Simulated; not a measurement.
# Thermal expansion of Mg₂Ge

Mg₂Ge in the cubic space group Fm3̄m; a = 6.422 Å. Computed with PBE phonons from the program in the quasi-harmonic approximation.

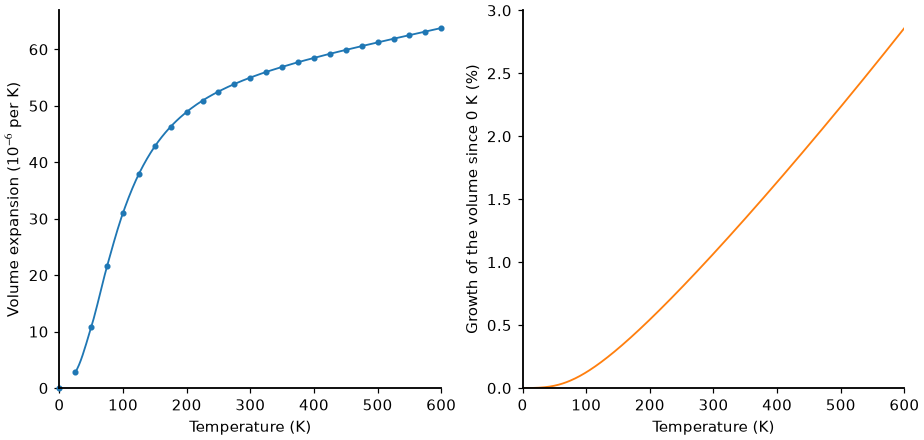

At 300 K the volume grows by 55.0 × 10⁻⁶ per kelvin, which is 18.3 × 10⁻⁶ for a length. From 0 to 600 K the volume grows by 2.86 % in all. The quasi-harmonic approximation behind this lets the phonons depend on the volume and on nothing else, which fails near melting.

Measured cost: 16 min on 4 threads of Arm Neoverse N1, shared host (DFPT phonons, PBE, Mg2Ge, 3 atoms, k-mesh 12×12×12, cutoff 420 eV, q-mesh 4×4×4).
